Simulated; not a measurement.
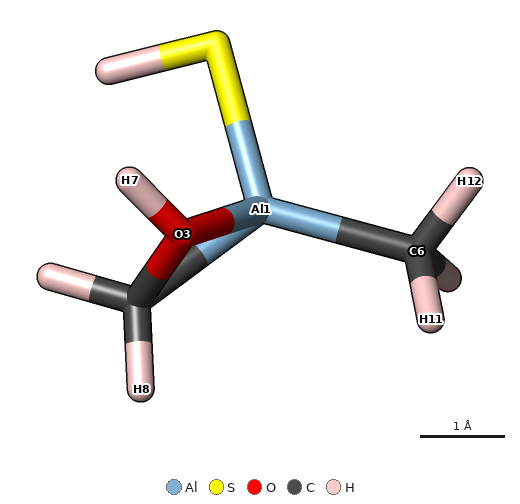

Figure 1. The structure as given in the input (stick view, seen at a tilt; atoms are numbered from 1 in the order of the input). Sticks mark near contacts.

C₂H₇AlOS: single-point calculation

C₂H₇AlOS, computed with RKS PBE0-D4/def2-TZVPP.

The geometry is the product side of a reaction. The geometry comes from this level: PBE0-D4/def2-TZVP.

## The input
```yaml
crystal:
  periodic: [false, false, false]
  atoms:
    - {symbol: Al, position_ang: [-0.105356, 0.413970, 0.007540]}
    - {symbol: S, position_ang: [1.054837, 2.299362, 0.009273]}
    - {symbol: O, position_ang: [1.083121, -1.139776, -0.271863]}
    - {symbol: C, position_ang: [0.577101, -0.993978, 1.154049]}
    - {symbol: H, position_ang: [1.735682, 1.994305, 1.126174]}
    - {symbol: C, position_ang: [-1.718325, 0.309170, -1.070081]}
    - {symbol: H, position_ang: [2.034618, -1.006306, -0.313279]}
    - {symbol: H, position_ang: [0.069312, -1.922434, 1.403925]}
    - {symbol: H, position_ang: [1.419643, -0.829166, 1.823836]}
    - {symbol: H, position_ang: [-2.555050, 0.816607, -0.581011]}
    - {symbol: H, position_ang: [-2.016099, -0.728281, -1.244290]}
    - {symbol: H, position_ang: [-1.579382, 0.786429, -2.044374]}
basis:
  gaussian: {orbitals: def2-TZVPP}
hamiltonian: {xc: pbe0, dispersion: d4}
output: {orbitals: {seedname: orbitals}}
```

Hardware: 8 threads of Arm Neoverse V2, 23 GiB of memory available, shared host.

Run as:
```bash
dft run in.yaml --threads 8 --pin off --events-out ev --progress --plain --max-ram 19148MiB
```

## Log
```
Functional definition: PBE0
  name "PBE0"
  cite "Adamo & Barone, J. Chem. Phys. 110, 6158 (1999) doi:10.1063/1.478522"
  cite "Perdew, Burke & Ernzerhof, Phys. Rev. Lett. 77, 3865 (1996) doi:10.1103/PhysRevLett.77.3865"
  parent pbe
  parameter a = 0.25
  parameter kappa = 0.804
  parameter beta = 0.06672455060314922
  exchange = (1 - a)*pbe_x(kappa = kappa, mu = beta*pi^2/3) + a*exact_x
  correlation = pbe_c(beta = beta)
1539 factors; their error is unknown
mean field evaluation 1: about -21649.0382 eV, gradient 7.0e1 eV
mean field evaluation 2: about -21643.8669 eV, gradient 8.3e1 eV
mean field evaluation 4: about -21659.3348 eV, gradient 4.8e0 eV
mean field evaluation 8: about -21659.3744 eV, gradient 6.4e-2 eV
mean field evaluation 16: about -21659.3902 eV, gradient 4.7e-5 eV
mean field -21659.39022037 eV, -795.9679093364 hartree, gradient 4.7e-5 eV, S^2 0.000000; 0 other end points of the search recorded, 0 dependent functions left out
reference -21659.39025391 eV, -795.9679105691 hartree; 28, 28 occupied and 247, 247 virtual orbitals, 1539 factors
Total energy: -21659.60640880 eV, -795.9758541148 hartree
```

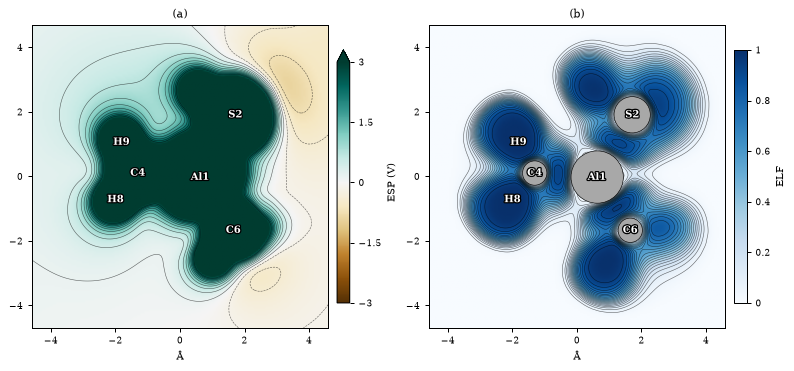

Figure 2. (a) molecular electrostatic potential; (b) ELF on the plane of atoms S2, Al1 and C4. Grey discs, where drawn, cover atomic cores. C–Al (1.94 Å): the ELF peaks at about 0.90 in the valence shell of C, 0.7 Å from its nucleus, and is about 0.75 at the midpoint. Al–S (2.21 Å): the ELF peaks at about 0.90 in the valence shell of S, 1.0 Å from its nucleus, and is about 0.90 at the midpoint. C–H (1.09 Å): the ELF climbs to about 1 towards the hydrogen, as it does in any bond to H (a covalent bond by its length).

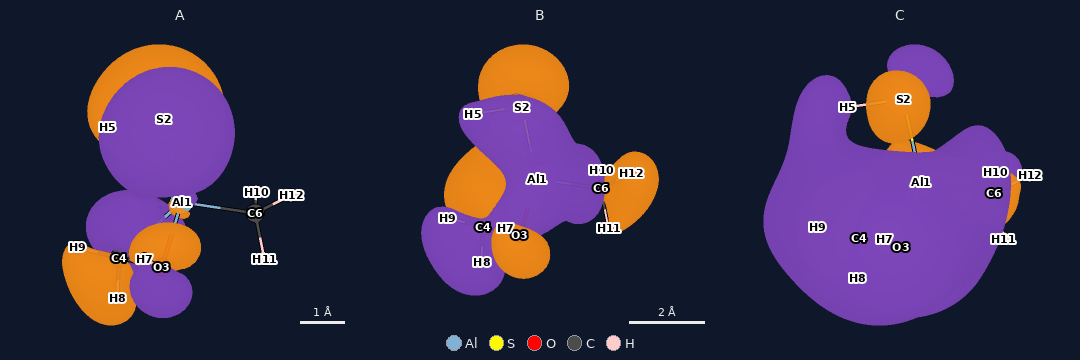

Figure 3. Three frontier orbitals at ±0.06 Å⁻³ᐟ² (orange and purple are the two phases). B is the HOMO−1 (−7.50 eV). By Hirshfeld shares it lies mainly on C4 (35 %), S2 (20 %), Al1 (20 %) and O3 (10 %). A is the HOMO (−7.05 eV). C is the LUMO (0.09 eV). By Hirshfeld shares it lies mainly on H7 (30 %), Al1 (20 %), O3 (15 %), C4 (10 %) and S2 (10 %). The HOMO–LUMO gap is 7.14 eV between the orbital energies.

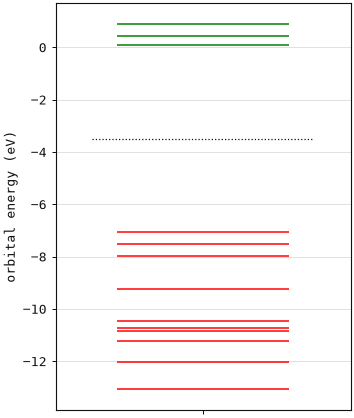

Figure 4. Orbital energies near the frontier; the dotted line parts filled from empty levels, and levels within 0.02 eV of each other stand side by side. Highest filled −7.05 eV, lowest empty 0.09 eV, 7.14 eV apart.

## Key numbers

```json
{"quantity": "outcome", "value": "converged"}
{"quantity": "total energy", "value": "−21659.6064 eV"}
{"quantity": "mean-field energy", "value": "−21659.3903 eV"}
{"quantity": "dispersion energy", "value": "−0.2162 eV"}
{"quantity": "SCF solution under orbital rotations", "value": "stable"}
{"quantity": "HOMO", "value": "−7.05 eV"}
{"quantity": "LUMO", "value": "0.09 eV"}
{"quantity": "wall time", "value": "2 s (CPU time 14 s)"}
{"quantity": "peak memory", "value": "0.77 GiB"}
```
